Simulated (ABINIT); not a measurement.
**Optical-spectrum calculation of LaTe (part 1 of 2)**

LaTe (2 atoms in the cell), computed with Kohn-Sham DFT of a periodic cell, PBEsol, PseudoDojo NC SR PBEsol v0.4.1 standard, no spin polarisation (ABINIT 10.8.3).

The structure derives from an entry of the Crystallography Open Database.

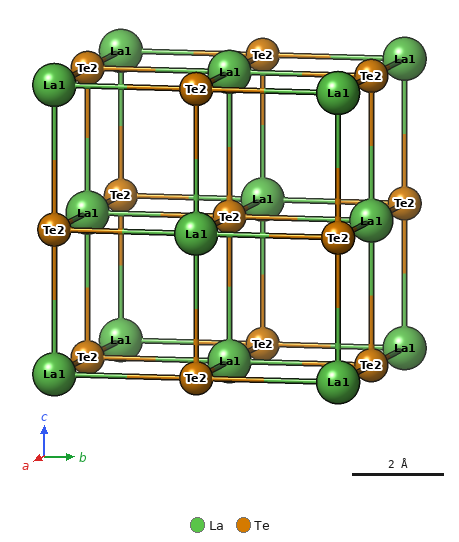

Figure 1. The structure (ball-and-stick view of the cell 4 times as large as that of the calculation, set on its symmetry axes, seen slightly off an axis; atoms are numbered from 1 in the order of the input). An atom can appear more than once, as a periodic image. Near neighbours in the periodic cell (some may lie outside the picture): La has 6 Te at 3.22 Å; Te has 6 La at 3.22 Å.

The input
```
# Datasets
ndtset 3

# Pseudopotentials
pp_dirpath "./"
pseudos "La.upf, Te.upf"

# Structure
acell 8.6000287804 8.6000287804 8.6000287804
rprim
     0.0000000000     0.7071067812     0.7071067812
     0.7071067812     0.0000000000     0.7071067812
     0.7071067812     0.7071067812     0.0000000000
ntypat 2
znucl 57 52
natom 2
typat 1 2
xred
            0.0            0.0            0.0
            1/2            1/2            1/2

# Plane-wave basis
ecut 50.0

# k points
ngkpt 6 6 6
nshiftk 4
shiftk
     0.5000000000     0.5000000000     0.5000000000
     0.5000000000     0.0000000000     0.0000000000
     0.0000000000     0.5000000000     0.0000000000
     0.0000000000     0.0000000000     0.5000000000
istwfk *1

# Exchange and correlation
ixc -116133

# Bands and occupations
occopt 3
tsmear 0.05 eV

# SCF cycle
nstep 80

# Output
iomode 3
prteig 0
prtebands 0

# Dataset 1: ground state
nband1 21
tolvrs1 1.0e-12
prtden1 1
prtwf1 0
kptopt1 1

# Dataset 2: empty bands at fixed density
iscf2 -3
getden2 1
nband2 26
nbdbuf2 4
tolwfr2 1.0e-12
nstep2 120
prtden2 0
kptopt2 1

# Dataset 3: wave functions and velocity matrix elements in the full zone
optdriver3 8
wfk_task3 "wfk_optics_fullbz"
getwfk3 2
nband3 22
kptopt3 1
prtevk3 1
inclvkb3 2
```

File optic.abi
```
&FILES
 ddkfile_1 = 'runo_DS3_1_EVK.nc',
 ddkfile_2 = 'runo_DS3_2_EVK.nc',
 ddkfile_3 = 'runo_DS3_3_EVK.nc',
 wfkfile = 'runo_DS3_WFK.nc'
/
&PARAMETERS
 broadening = 0.005512,
 domega = 0.002,
 maxomega = 0.8,
 scissor = 0.000000,
 tolerance = 0.002
/
&COMPUTATIONS
 num_lin_comp = 1,
 lin_comp = 11,
 num_nonlin_comp = 0
/
```

Launched with:
```bash
abinit run.abi > log 2>&1
optic optic.abi > optic.log 2>&1
```

Output
```
.Version 10.8.3 of ABINIT
 DATASET    1 : space group Fm -3 m (#225); Bravais cF (face-center cubic)
================================================================================
 Values of the parameters that define the memory need for DATASET  1.
     intxc =       0    ionmov =       0      iscf =       7    lmnmax =       8
     lnmax =       8     mgfft =      60  mpssoang =       4    mqgrid =    3001
     natom =       2  nloc_mem =       1    nspden =       1   nspinor =       1
    nsppol =       1      nsym =      48    n1xccc =    2501    ntypat =       2
    occopt =       3   xclevel =       2
       mpw =        7637          nfft =      216000          nkpt =          28
================================================================================
================================================================================

 DATASET    2 : space group Fm -3 m (#225); Bravais cF (face-center cubic)
================================================================================
 Values of the parameters that define the memory need for DATASET  2.
     intxc =       0    ionmov =       0      iscf =      -3    lmnmax =       8
     lnmax =       8     mgfft =      60  mpssoang =       4    mqgrid =    3001
     natom =       2  nloc_mem =       1    nspden =       1   nspinor =       1
    nsppol =       1      nsym =      48    n1xccc =    2501    ntypat =       2
    occopt =       3   xclevel =       2
       mpw =        7637          nfft =      216000          nkpt =          28
================================================================================
================================================================================

 DATASET    3 : space group Fm -3 m (#225); Bravais cF (face-center cubic)
================================================================================
 Values of the parameters that define the memory need for DATASET  3.
     intxc =       0    ionmov =       0      iscf =       7    lmnmax =       8
     lnmax =       8     mgfft =      60  mpssoang =       4    mqgrid =    3001
     natom =       2  nloc_mem =       1    nspden =       1   nspinor =       1
    nsppol =       1      nsym =      48    n1xccc =    2501    ntypat =       2
    occopt =       3   xclevel =       2
       mpw =        7637          nfft =      216000          nkpt =          28
================================================================================
================================================================================

--------------------------------------------------------------------------------
------------- Echo of variables that govern the present computation ------------
--------------------------------------------------------------------------------
 -outvars: echo values of preprocessed input variables --------
            acell      8.6000287804E+00  8.6000287804E+00  8.6000287804E+00 Bohr
              amu      1.38905500E+02  1.27600000E+02
             ecut      5.00000000E+01 Hartree
           getden1          0
           getden2          1
           getden3          0
           getwfk1          0
           getwfk2          0
           getwfk3          2
             iscf1          7
             iscf2         -3
             iscf3          7
              ixc     -116133
           jdtset        1    2    3
         kptrlatt        6   -6    6     -6    6    6     -6   -6    6
          kptrlen      7.29736640E+01
            natom           2
            nband1         21
            nband2         26
            nband3         22
           nbdbuf1          0
           nbdbuf2          4
           nbdbuf3          0
           ndtset           3
            ngfft          60      60      60
             nkpt          28
            nstep1         80
            nstep2        120
            nstep3         80
             nsym          48
           ntypat           2
           occopt           3
        optdriver1          0
        optdriver2          0
        optdriver3          8
           prtden1          1
           prtden2          0
           prtden3          1
        prtebands           0
           prteig           0
           prtevk1          0
           prtevk2          0
           prtevk3          1
            prtwf1          0
            prtwf2          1
            prtwf3          1
            rprim      0.0000000000E+00  7.0710678120E-01  7.0710678120E-01
                       7.0710678120E-01  0.0000000000E+00  7.0710678120E-01
                       7.0710678120E-01  7.0710678120E-01  0.0000000000E+00
           shiftk      5.00000000E-01  5.00000000E-01  5.00000000E-01
          spgroup         225
           tolvrs1     1.00000000E-12
           tolvrs2     0.00000000E+00
           tolvrs3     0.00000000E+00
           tolwfr1     0.00000000E+00
           tolwfr2     1.00000000E-12
           tolwfr3     0.00000000E+00
           tsmear      1.83746611E-03 Hartree
            typat      1  2
         wfk_task1          0
         wfk_task2          0
         wfk_task3          7
           xangst      0.0000000000E+00  0.0000000000E+00  0.0000000000E+00
                       3.2179999979E+00  3.2179999979E+00  3.2179999979E+00
            xcart      0.0000000000E+00  0.0000000000E+00  0.0000000000E+00
                       6.0811386691E+00  6.0811386691E+00  6.0811386691E+00
             xred      0.0000000000E+00  0.0000000000E+00  0.0000000000E+00
                       5.0000000000E-01  5.0000000000E-01  5.0000000000E-01
            znucl       57.00000   52.00000

================================================================================

 chkinp: Checking input parameters for consistency, jdtset=   1.

 chkinp: Checking input parameters for consistency, jdtset=   2.

 chkinp: Checking input parameters for consistency, jdtset=   3.

================================================================================
== DATASET  1 ==================================================================

--- !DatasetInfo
iteration_state: {dtset: 1, }
dimensions: {natom: 2, nkpt: 28, mband: 21, nsppol: 1, nspinor: 1, nspden: 1, mpw: 7637, }
cutoff_energies: {ecut:  50.0, pawecutdg:  -1.0, }
electrons: {nelect:   2.70000000E+01, charge:   0.00000000E+00, occopt:   3.00000000E+00, tsmear:   1.83746611E-03, }
meta: {optdriver: 0, ionmov: 0, optcell: 0, iscf: 7, paral_kgb: 0, }
...

 Real(R)+Recip(G) space primitive vectors, cartesian coordinates (Bohr,Bohr^-1):
 R(1)=  0.0000000  6.0811387  6.0811387  G(1)= -0.0822214  0.0822214  0.0822214
 R(2)=  6.0811387  0.0000000  6.0811387  G(2)=  0.0822214 -0.0822214  0.0822214
 R(3)=  6.0811387  6.0811387  0.0000000  G(3)=  0.0822214  0.0822214 -0.0822214
 Unit cell volume ucvol=  4.4976403E+02 bohr^3
 Angles (23,13,12)=  6.00000000E+01  6.00000000E+01  6.00000000E+01 degrees

 getcut: wavevector=  0.0000  0.0000  0.0000  ngfft=  60  60  60
         ecut(hartree)=     50.000   => boxcut(ratio)=   2.19180

--- Pseudopotential description ------------------------------------------------
- pspini: atom type   1  psp file is ./La.upf
  57.00000  11.00000  180301                  znucl, zion, pspdat
12 -116133 3 -1 1812                          pspcod,pspxc,lmax,lloc,mmax
     nproj     2     2     2     2

- pspini: atom type   2  psp file is ./Te.upf
  52.00000  16.00000  180301                  znucl, zion, pspdat
12 -116133 2 -1 1294                          pspcod,pspxc,lmax,lloc,mmax
     nproj     2     2     2     0

   1.77962712E+03                                ecore*ucvol(ha*bohr**3)
--------------------------------------------------------------------------------

================================================================================

--- !BeginCycle
iteration_state: {dtset: 1, }
solver: {iscf: 7, nstep: 80, nline: 4, wfoptalg: 0, }
tolerances: {tolvrs: 1.00E-12, }
...

     iter   Etot(hartree)      deltaE(h)  residm     vres2
 ETOT  1  -139.83555446022    -1.398E+02 2.609E-01 1.559E+01
 ETOT  2  -139.90554099857    -6.999E-02 6.377E-02 1.485E+01
 ETOT  3  -139.90771015520    -2.169E-03 9.775E-02 7.882E+00
 ETOT  4  -139.90880249717    -1.092E-03 6.484E-02 2.064E+00
 ETOT  5  -139.90929348575    -4.910E-04 4.528E-02 3.272E-01
 ETOT  6  -139.90954083135    -2.473E-04 1.882E-02 3.724E-01
 ETOT  7  -139.90970042697    -1.596E-04 3.166E-02 1.140E-01
 ETOT  8  -139.90977283604    -7.241E-05 1.387E-02 2.769E-01
 ETOT  9  -139.90980894176    -3.611E-05 1.421E-02 5.257E-01
 ETOT 10  -139.90983793149    -2.899E-05 8.034E-03 4.300E-01
 ETOT 11  -139.90985623497    -1.830E-05 7.908E-03 3.328E-01
 ETOT 12  -139.90987140597    -1.517E-05 7.873E-03 1.907E-01
 ETOT 13  -139.90988231813    -1.091E-05 5.511E-03 7.363E-02
 ETOT 14  -139.90988553419    -3.216E-06 1.181E-02 5.670E-02
 ETOT 15  -139.90988632586    -7.917E-07 6.434E-03 6.598E-02
 ETOT 16  -139.90987887719     7.449E-06 3.947E-03 2.069E-01
 ETOT 17  -139.90988954002    -1.066E-05 2.228E-03 4.654E-02
 ETOT 18  -139.90989249243    -2.952E-06 5.449E-03 1.129E-03
 ETOT 19  -139.90989275456    -2.621E-07 3.418E-03 1.207E-03
 ETOT 20  -139.90989287081    -1.163E-07 2.294E-03 1.691E-03
 ETOT 21  -139.90989306466    -1.938E-07 4.743E-03 1.288E-05
 ETOT 22  -139.90989313602    -7.137E-08 4.135E-03 1.108E-05
 ETOT 23  -139.90989317980    -4.378E-08 3.475E-03 2.736E-05
 ETOT 24  -139.90989320982    -3.002E-08 4.287E-03 3.662E-06
 ETOT 25  -139.90989322872    -1.890E-08 2.055E-03 3.739E-06
 ETOT 26  -139.90989324121    -1.249E-08 4.868E-03 5.039E-07
 ETOT 27  -139.90989324930    -8.094E-09 1.644E-03 9.578E-07
 ETOT 28  -139.90989325479    -5.485E-09 3.245E-03 5.469E-08
 ETOT 29  -139.90989325856    -3.775E-09 2.030E-03 6.296E-07
 ETOT 30  -139.90989326129    -2.729E-09 1.893E-03 5.667E-07
 ETOT 31  -139.90989326321    -1.919E-09 1.383E-03 1.233E-06
 ETOT 32  -139.90989326470    -1.484E-09 1.738E-03 1.122E-06
 ETOT 33  -139.90989326576    -1.066E-09 2.290E-03 1.389E-06
 ETOT 34  -139.90989326660    -8.404E-10 1.489E-03 1.460E-06
 ETOT 35  -139.90989326719    -5.877E-10 2.153E-03 2.024E-06
 ETOT 36  -139.90989326771    -5.167E-10 1.179E-03 1.325E-06
 ETOT 37  -139.90989326806    -3.533E-10 1.635E-03 1.423E-06
 ETOT 38  -139.90989326835    -2.946E-10 8.143E-04 1.118E-06
 ETOT 39  -139.90989326862    -2.622E-10 9.539E-04 3.545E-07
 ETOT 40  -139.90989326880    -1.849E-10 5.244E-04 1.633E-07
 ETOT 41  -139.90989326894    -1.431E-10 5.122E-04 7.709E-08
 ETOT 42  -139.90989326905    -1.077E-10 3.494E-04 1.286E-08
 ETOT 43  -139.90989326913    -7.307E-11 3.905E-04 6.231E-08
 ETOT 44  -139.90989326920    -7.100E-11 2.537E-04 5.405E-08
 ETOT 45  -139.90989326925    -5.795E-11 3.593E-04 5.720E-09
 ETOT 46  -139.90989326930    -4.675E-11 2.258E-04 3.088E-09
 ETOT 47  -139.90989326933    -2.436E-11 3.203E-04 5.209E-11
 ETOT 48  -139.90989326934    -1.793E-11 1.940E-04 2.131E-10
 ETOT 49  -139.90989326936    -1.717E-11 2.764E-04 3.651E-10
 ETOT 50  -139.90989326937    -1.205E-11 2.002E-04 6.316E-12
 ETOT 51  -139.90989326939    -2.029E-11 2.324E-04 4.236E-11
```

Run time: the ABINIT run behind this (2 atoms in its input) took 31 min of wall time on one thread of Intel Xeon Platinum 8259CL (Skylake/Cascade Lake). The host was shared, so the time is rough.
